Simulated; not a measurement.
## Run report: CuN2H4, molecular dynamics

CuN2H4 (Cu(NH2)2), multiplicity 2, computed with UKS BLYP/6-31G*.

The geometry comes from this level: r2SCAN-D4/def2-TZVP. Figures and captions count atoms from 1; the log counts them from 0 in places.

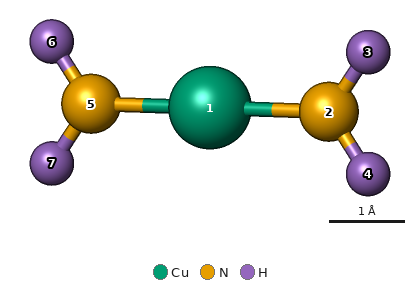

Fig. 1: The starting structure (ball-and-stick view, seen at a tilt; atoms are numbered from 1 in the order of the input). Sticks mark near contacts.

Input file
```yaml
crystal:
  periodic: [false, false, false]
  atoms:
    - {symbol: Cu, position_ang: [0.001729, 0.000652, 0.000004]}
    - {symbol: N, position_ang: [0.004788, -0.022554, 1.772077]}
    - {symbol: H, position_ang: [0.639381, 0.494153, 2.366159]}
    - {symbol: H, position_ang: [-0.629023, -0.554449, 2.353512]}
    - {symbol: N, position_ang: [-0.004049, 0.022591, -1.772076]}
    - {symbol: H, position_ang: [0.627693, 0.554241, -2.355912]}
    - {symbol: H, position_ang: [-0.640520, -0.494623, -2.363754]}
basis:
  gaussian: {orbitals: "6-31G*"}
magnetization: {spin_polarized: true, initial_magnetization: 1}
hamiltonian: {xc: {name: BLYP}}
md: {timestep: 0.5 fs, n_steps: 15, ensemble: nve, temperature: 500, initial_velocities: maxwell_boltzmann, seed: 139}
scf: {omitted_lower_state_checks: [starts]}
```

Machine: 4 threads of Intel Xeon, 15 GiB of memory available, shared host.

Run as:
```bash
dft run in.yaml --threads 4 --pin off --events-out ev --progress --plain --max-ram 3916MiB
```

What the program printed
```
Functional definition: BLYP
  name "BLYP"
  cite "Becke, Phys. Rev. A 38, 3098 (1988) doi:10.1103/PhysRevA.38.3098"
  cite "Lee, Yang & Parr, Phys. Rev. B 37, 785 (1988) doi:10.1103/PhysRevB.37.785"
  parameter beta = 0.0042
  parameter a = 0.04918
  parameter b = 0.132
  parameter c = 0.2533
  parameter d = 0.349
  exchange = b88_x(beta = beta)
  correlation = lyp_c(a = a, b = b, c = c, d = d)
these checks for a lower state are left out or cut short: starts
906 factors; their error is unknown
mean field evaluation 1: about -47660.1479 eV, gradient 7.1e1 eV
mean field evaluation 2: about -47562.2722 eV, gradient 1.5e2 eV
mean field evaluation 4: about -47677.0644 eV, gradient 3.1e1 eV
mean field evaluation 8: about -47679.7108 eV, gradient 2.2e-1 eV
mean field evaluation 16: about -47679.6923 eV, gradient 1.7e-3 eV
mean field -47679.69232026 eV, -1752.1963743132 hartree, gradient 5.1e-5 eV, S^2 0.753898; 0 other end points of the search recorded, 0 dependent functions left out
the calculation of the forces begins
reference -47679.69261145 eV, -1752.1963850145 hartree; 24, 23 occupied and 50, 51 virtual orbitals, 906 factors
md step     0: t =     0.00 fs  T =   500.0 K  F+E_penalty+E_count = -47679.69232026 eV  E_kin = 0.323150 eV  conserved = -47679.36917026 eV  (30 SCF iters)
these checks for a lower state are left out or cut short: starts, cluster_reference, orbital_swaps, neighbouring_geometries, increment
906 factors; their error is unknown
mean field -47679.69234466 eV, -1752.1963752101 hartree, gradient 1.2e-5 eV, S^2 0.753899; 0 other end points of the search recorded, 0 dependent functions left out
[... from here on the field's lines of each further geometry are left out, up to the last ...]
md step     1: t =     0.50 fs  T =   500.1 K  F+E_penalty+E_count = -47679.69234466 eV  E_kin = 0.323214 eV  conserved = -47679.36913026 eV  (35 SCF iters)
md step     2: t =     1.00 fs  T =   491.6 K  F+E_penalty+E_count = -47679.68672355 eV  E_kin = 0.317702 eV  conserved = -47679.36902133 eV  (35 SCF iters)
md step     3: t =     1.50 fs  T =   476.8 K  F+E_penalty+E_count = -47679.67704742 eV  E_kin = 0.308128 eV  conserved = -47679.36891948 eV  (35 SCF iters)
md step     4: t =     2.00 fs  T =   458.1 K  F+E_penalty+E_count = -47679.66493484 eV  E_kin = 0.296076 eV  conserved = -47679.36885853 eV  (35 SCF iters)
md step     5: t =     2.50 fs  T =   437.4 K  F+E_penalty+E_count = -47679.65149243 eV  E_kin = 0.282669 eV  conserved = -47679.36882327 eV  (35 SCF iters)
md step     6: t =     3.00 fs  T =   415.7 K  F+E_penalty+E_count = -47679.63747248 eV  E_kin = 0.268688 eV  conserved = -47679.36878477 eV  (35 SCF iters)
md step     7: t =     3.50 fs  T =   394.4 K  F+E_penalty+E_count = -47679.62364810 eV  E_kin = 0.254913 eV  conserved = -47679.36873541 eV  (35 SCF iters)
md step     8: t =     4.00 fs  T =   374.8 K  F+E_penalty+E_count = -47679.61090179 eV  E_kin = 0.242205 eV  conserved = -47679.36869642 eV  (35 SCF iters)
md step     9: t =     4.50 fs  T =   357.7 K  F+E_penalty+E_count = -47679.59990650 eV  E_kin = 0.231205 eV  conserved = -47679.36870109 eV  (35 SCF iters)
md step    10: t =     5.00 fs  T =   343.3 K  F+E_penalty+E_count = -47679.59065711 eV  E_kin = 0.221893 eV  conserved = -47679.36876418 eV  (35 SCF iters)
md step    11: t =     5.50 fs  T =   330.2 K  F+E_penalty+E_count = -47679.58227675 eV  E_kin = 0.213413 eV  conserved = -47679.36886327 eV  (35 SCF iters)
md step    12: t =     6.00 fs  T =   316.3 K  F+E_penalty+E_count = -47679.57338770 eV  E_kin = 0.204449 eV  conserved = -47679.36893885 eV  (35 SCF iters)
md step    13: t =     6.50 fs  T =   300.3 K  F+E_penalty+E_count = -47679.56301037 eV  E_kin = 0.194084 eV  conserved = -47679.36892626 eV  (35 SCF iters)
md step    14: t =     7.00 fs  T =   282.7 K  F+E_penalty+E_count = -47679.55149571 eV  E_kin = 0.182687 eV  conserved = -47679.36880877 eV  (35 SCF iters)
the calculation of the forces begins
reference -47679.54100077 eV, -1752.1908134247 hartree; 24, 23 occupied and 50, 51 virtual orbitals, 906 factors
these checks for a lower state are left out or cut short: starts
906 factors; their error is unknown
mean field -47679.54070650 eV, -1752.1908026104 hartree, gradient 2.5e-5 eV, S^2 0.753763; 0 other end points of the search recorded, 0 dependent functions left out
the calculation of the forces begins
reference -47679.54100077 eV, -1752.1908134247 hartree; 24, 23 occupied and 50, 51 virtual orbitals, 906 factors
md step    15: t =     7.50 fs  T =   266.2 K  F+E_penalty+E_count = -47679.54070650 eV  E_kin = 0.172052 eV  conserved = -47679.36865431 eV  (15 SCF iters)
```

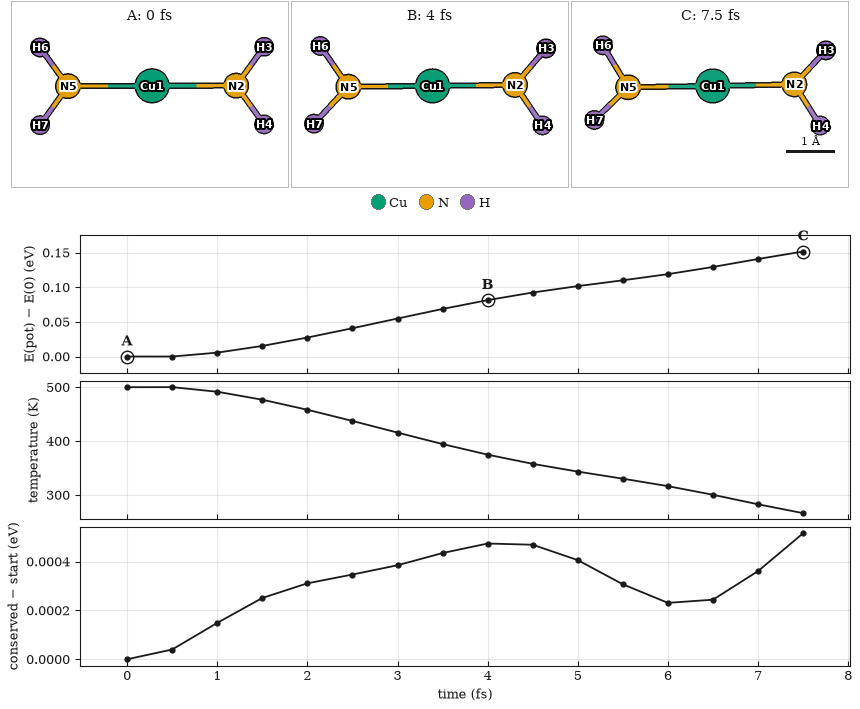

Fig. 2: Frames of the molecular dynamics (ball-and-stick, seen on its broad side) above the curves, on which the letters mark them. The trajectory kept here has 16 frames over 7.5 fs. The temperature starts at 500 K, ranges from 266 to 500 K and averages 321 K over the second half. The potential energy ends 0.152 eV above its first value. The conserved quantity stays within 0.00052 eV. After an unweighted best fit of the last frame on the first, the root-mean-square displacement is 0.12 Å.

```
Total energy: -47679.54100077 eV, -1752.1908134247 hartree
Atom 0 at     0.004499    -0.007482     0.011422 Å, force    -0.142547    -0.020449    -1.591236 eV/Å
Atom 1 at     0.025986    -0.015864     1.729368 Å, force    -0.173652     0.396088     1.674619 eV/Å
Atom 2 at     0.433952     0.671751     2.396862 Å, force    -0.007624    -0.436233    -0.532386 eV/Å
Atom 3 at    -0.666584    -0.554859     2.268006 Å, force     0.088083     0.003151    -0.024972 eV/Å
Atom 4 at    -0.036622     0.042931    -1.772543 Å, force     1.704501     0.764501     0.717065 eV/Å
Atom 5 at     0.782816     0.408396    -2.294675 Å, force    -0.218778     0.167449     0.398431 eV/Å
Atom 6 at    -0.569185    -0.388792    -2.490010 Å, force    -1.249983    -0.874508    -0.641521 eV/Å
Dipole moment:    -0.008071     0.011540     0.017086 e Å
Checks for a lower state left out: starts
```

Trajectory as extended XYZ (Å, eV, eV/Å), 14 of the 16 frames kept, from step=0 to step=15
```
7
Properties=species:S:1:pos:R:3:forces:R:3 step=0 time_fs=0.0 energy=-47679.69232 temperature=500.0
Cu    0.0017    0.0007    0.0000   -0.0020  -0.0013   0.0000
N     0.0048   -0.0226    1.7721   -0.0015   0.0119  -0.9150
H     0.6394    0.4942    2.3662    0.3431   0.2791   0.3301
H    -0.6290   -0.5544    2.3535   -0.3414  -0.2869   0.3233
N    -0.0040    0.0226   -1.7721    0.0032  -0.0116   0.9152
H     0.6277    0.5542   -2.3559    0.3417   0.2876  -0.3248
H    -0.6405   -0.4946   -2.3638   -0.3431  -0.2787  -0.3288
7
Properties=species:S:1:pos:R:3:forces:R:3 step=1 time_fs=0.5 energy=-47679.69235 temperature=500.1
Cu    0.0019    0.0001    0.0009   -0.0139  -0.0066  -0.1027
N     0.0065   -0.0221    1.7690   -0.1252  -0.0871  -0.9220
H     0.6215    0.5044    2.3677    0.4804   0.3942   0.4263
H    -0.6305   -0.5532    2.3472   -0.3636  -0.3065   0.3209
N    -0.0059    0.0244   -1.7714   -0.3178  -0.2855   0.5514
H     0.6374    0.5419   -2.3542    0.3972   0.3358  -0.3147
H    -0.6409   -0.4923   -2.3857   -0.0570  -0.0443   0.0408
7
Properties=species:S:1:pos:R:3:forces:R:3 step=2 time_fs=1.0 energy=-47679.68672 temperature=491.6
Cu    0.0021   -0.0004    0.0018   -0.0253  -0.0113  -0.2072
N     0.0081   -0.0216    1.7658   -0.2206  -0.1672  -0.8308
H     0.6048    0.5156    2.3702    0.5470   0.4561   0.4636
H    -0.6329   -0.5527    2.3416   -0.3432  -0.2918   0.2837
N    -0.0078    0.0262   -1.7705   -0.5587  -0.4973   0.1461
H     0.6480    0.5304   -2.3533    0.3959   0.3384  -0.2579
H    -0.6414   -0.4902   -2.4076    0.2049   0.1731   0.4026
7
Properties=species:S:1:pos:R:3:forces:R:3 step=3 time_fs=1.5 energy=-47679.67705 temperature=476.8
Cu    0.0023   -0.0010    0.0027   -0.0361  -0.0153  -0.3138
N     0.0098   -0.0211    1.7624   -0.2799  -0.2131  -0.6362
H     0.5895    0.5278    2.3739    0.5387   0.4525   0.4311
H    -0.6360   -0.5529    2.3367   -0.2838  -0.2459   0.2171
N    -0.0099    0.0280   -1.7697   -0.6944  -0.6314  -0.2664
H     0.6596    0.5197   -2.3530    0.3386   0.3015  -0.1578
H    -0.6414   -0.4876   -2.4285    0.4169   0.3517   0.7260
7
Properties=species:S:1:pos:R:3:forces:R:3 step=5 time_fs=2.5 energy=-47679.65149 temperature=437.4
Cu    0.0027   -0.0020    0.0045   -0.0550  -0.0202  -0.5342
N     0.0129   -0.0204    1.7554   -0.2974  -0.1770   0.0069
H     0.5624    0.5555    2.3840    0.3426   0.2543   0.1736
H    -0.6442   -0.5549    2.3283   -0.0854  -0.0914   0.0328
N    -0.0143    0.0310   -1.7682   -0.6513  -0.6790  -0.9958
H     0.6849    0.5003   -2.3533    0.0982   0.1571   0.1280
H    -0.6380   -0.4795   -2.4645    0.6482   0.5563   1.1887
7
Properties=species:S:1:pos:R:3:forces:R:3 step=6 time_fs=3.0 energy=-47679.63747 temperature=415.7
Cu    0.0029   -0.0026    0.0054   -0.0630  -0.0209  -0.6477
N     0.0143   -0.0200    1.7519   -0.2739  -0.1037   0.3978
H     0.5502    0.5703    2.3899    0.1975   0.0881  -0.0173
H    -0.6487   -0.5563    2.3244    0.0291  -0.0027  -0.0635
N    -0.0167    0.0324   -1.7677   -0.5022  -0.6168  -1.2641
H     0.6981    0.4912   -2.3531   -0.0519   0.0771   0.2835
H    -0.6341   -0.4736   -2.4785    0.6643   0.5789   1.3113
7
Properties=species:S:1:pos:R:3:forces:R:3 step=7 time_fs=3.5 energy=-47679.62365 temperature=394.4
Cu    0.0031   -0.0031    0.0062   -0.0703  -0.0205  -0.7627
N     0.0158   -0.0197    1.7484   -0.2433  -0.0084   0.7894
H     0.5385    0.5854    2.3958    0.0518  -0.0947  -0.2188
H    -0.6531   -0.5577    2.3203    0.1375   0.0805  -0.1495
N    -0.0191    0.0337   -1.7674   -0.2933  -0.5145  -1.4419
H     0.7112    0.4824   -2.3523   -0.1987   0.0075   0.4277
H    -0.6286   -0.4663   -2.4893    0.6163   0.5501   1.3559
7
Properties=species:S:1:pos:R:3:forces:R:3 step=8 time_fs=4.0 energy=-47679.61090 temperature=374.8
Cu    0.0033   -0.0037    0.0070   -0.0770  -0.0192  -0.8785
N     0.0172   -0.0194    1.7451   -0.2138   0.0960   1.1510
H     0.5270    0.6003    2.4011   -0.0762  -0.2731  -0.4091
H    -0.6573   -0.5590    2.3158    0.2297   0.1504  -0.2178
N    -0.0216    0.0349   -1.7674   -0.0413  -0.3814  -1.5142
H     0.7238    0.4735   -2.3504   -0.3279  -0.0443   0.5491
H    -0.6216   -0.4577   -2.4969    0.5065   0.4717   1.3195
7
Properties=species:S:1:pos:R:3:forces:R:3 step=9 time_fs=4.5 energy=-47679.59991 temperature=357.7
Cu    0.0035   -0.0042    0.0078   -0.0835  -0.0174  -0.9939
N     0.0185   -0.0190    1.7419   -0.1900   0.1984   1.4589
H     0.5152    0.6145    2.4054   -0.1745  -0.4299  -0.5709
H    -0.6608   -0.5598    2.3108    0.2981   0.2008  -0.2634
N    -0.0242    0.0360   -1.7676    0.2409  -0.2235  -1.4701
H     0.7356    0.4646   -2.3472   -0.4285  -0.0741   0.6395
H    -0.6135   -0.4480   -2.5013    0.3375   0.3457   1.1998
7
Properties=species:S:1:pos:R:3:forces:R:3 step=10 time_fs=5.0 energy=-47679.59066 temperature=343.3
Cu    0.0037   -0.0048    0.0085   -0.0904  -0.0156  -1.1076
N     0.0198   -0.0187    1.7391   -0.1731   0.2903   1.6969
H     0.5031    0.6277    2.4084   -0.2365  -0.5520  -0.6921
H    -0.6637   -0.5602    2.3051    0.3376   0.2277  -0.2835
N    -0.0266    0.0370   -1.7680    0.5423  -0.0451  -1.3041
H     0.7463    0.4555   -2.3425   -0.4931  -0.0805   0.6939
H    -0.6045   -0.4374   -2.5028    0.1133   0.1752   0.9965
7
Properties=species:S:1:pos:R:3:forces:R:3 step=12 time_fs=6.0 energy=-47679.57339 temperature=316.3
Cu    0.0040   -0.0058    0.0098   -0.1070  -0.0136  -1.3235
N     0.0224   -0.0178    1.7342   -0.1579   0.4175   1.9303
H     0.4770    0.6499    2.4092   -0.2455  -0.6607  -0.7863
H    -0.6670   -0.5594    2.2919    0.3216   0.2048  -0.2447
N    -0.0313    0.0392   -1.7696    1.1502   0.3466  -0.6334
H     0.7643    0.4367   -2.3281   -0.5004  -0.0276   0.6859
H    -0.5863   -0.4155   -2.4994   -0.4610  -0.2670   0.3717
7
Properties=species:S:1:pos:R:3:forces:R:3 step=13 time_fs=6.5 energy=-47679.56301 temperature=300.3
Cu    0.0042   -0.0064    0.0104   -0.1173  -0.0143  -1.4221
N     0.0236   -0.0172    1.7323   -0.1578   0.4431   1.9216
H     0.4630    0.6586    2.4068   -0.1957  -0.6385  -0.7536
H    -0.6674   -0.5582    2.2843    0.2674   0.1564  -0.1891
N    -0.0333    0.0403   -1.7706    1.4150   0.5326  -0.1786
H     0.7714    0.4271   -2.3183   -0.4422   0.0262   0.6240
H    -0.5786   -0.4052   -2.4960   -0.7694  -0.5054  -0.0023
7
Properties=species:S:1:pos:R:3:forces:R:3 step=14 time_fs=7.0 energy=-47679.55150 temperature=282.7
Cu    0.0043   -0.0069    0.0109   -0.1292  -0.0166  -1.5119
N     0.0248   -0.0166    1.7307   -0.1626   0.4372   1.8335
H     0.4486    0.6659    2.4027   -0.1146  -0.5631  -0.6679
H    -0.6672   -0.5566    2.2763    0.1873   0.0873  -0.1140
N    -0.0351    0.0416   -1.7716    1.6121   0.6814   0.2929
H     0.7775    0.4177   -2.3071   -0.3462   0.0929   0.5266
H    -0.5726   -0.3961   -2.4926   -1.0468  -0.7192  -0.3593
7
Properties=species:S:1:pos:R:3:forces:R:3 step=15 time_fs=7.5 energy=-47679.54071 temperature=266.2
Cu    0.0045   -0.0075    0.0114   -0.1425  -0.0204  -1.5912
N     0.0260   -0.0159    1.7294   -0.1737   0.3961   1.6746
H     0.4340    0.6718    2.3969   -0.0076  -0.4362  -0.5324
H    -0.6666   -0.5549    2.2680    0.0881   0.0032  -0.0250
N    -0.0366    0.0429   -1.7725    1.7045   0.7645   0.7171
H     0.7828    0.4084   -2.2947   -0.2188   0.1674   0.3984
H    -0.5692   -0.3888   -2.4900   -1.2500  -0.8745  -0.6415
```

Results in brief

| quantity | value |
| --- | --- |
| outcome | finished |
| mean temperature over the second half | 321 K |
| trajectory | 15 steps, 7.5 fs |
| ensemble | nve |
| temperature in the input | 500 K |
| time step | 0.5 fs |
| potential energy (last step) | −47679.5410 eV |
| ⟨S²⟩ (last step) | 0.754 |
| SCF solution under orbital rotations (last step) | stable |
| largest force (length of the vector) (last step) | 2.001 eV/Å |
| dipole moment (last step) | 0.11 D |
| wall time | 8.5 s (CPU time 31 s) |
| peak memory | 0.16 GiB |

Remarks

So short a trajectory is not equilibrated.
